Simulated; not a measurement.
# MoTe₂: electron bands, by element

MoTe₂ in the hexagonal space group P6₃/mmc, a = 3.518 Å and c = 13.974 Å. A PBE calculation with spin–orbit coupling by the program (a plane-wave cutoff of 420 eV and 6 × 6 × 2 k-points). The size of the dots shows how much of each state lies on each element, as shares of the weight projected on atoms.

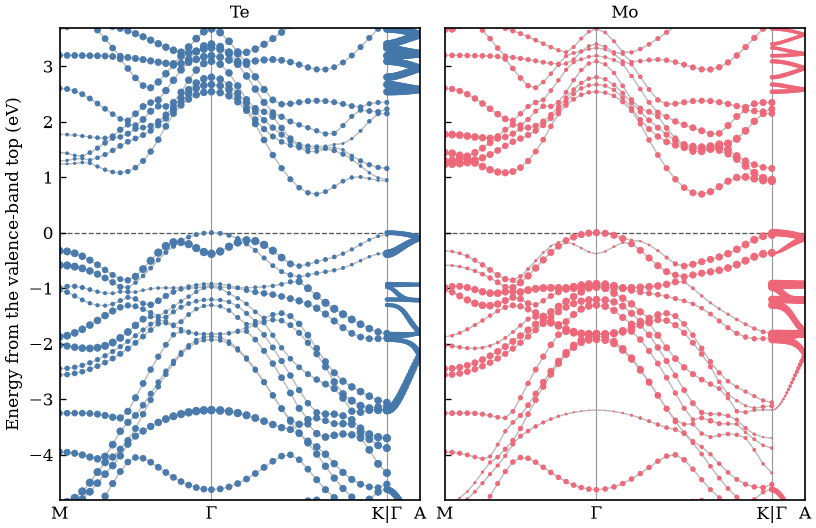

At the valence-band top, at Γ, 68 % of the weight lies on Mo and 32 % on Te. At the conduction-band bottom, between K and Γ (about 40 % of the way from K), 66 % of the weight lies on Mo and 34 % on Te. Along this path the valence-band top lies at Γ and the conduction-band bottom between K and Γ (about 40 % of the way from K). The gap between them is 0.70 eV and indirect; the smallest vertical gap is 0.97 eV, at K. PBE as a rule gives too small a gap, so the measured one is probably larger.

Run time: 51 s on 4 threads of Intel Xeon 6975P-C (Granite Rapids), shared host (SCF and bands, PBE, spin-orbit, Te2Mo, 6 atoms, k-mesh 6×6×2, cutoff 420 eV).
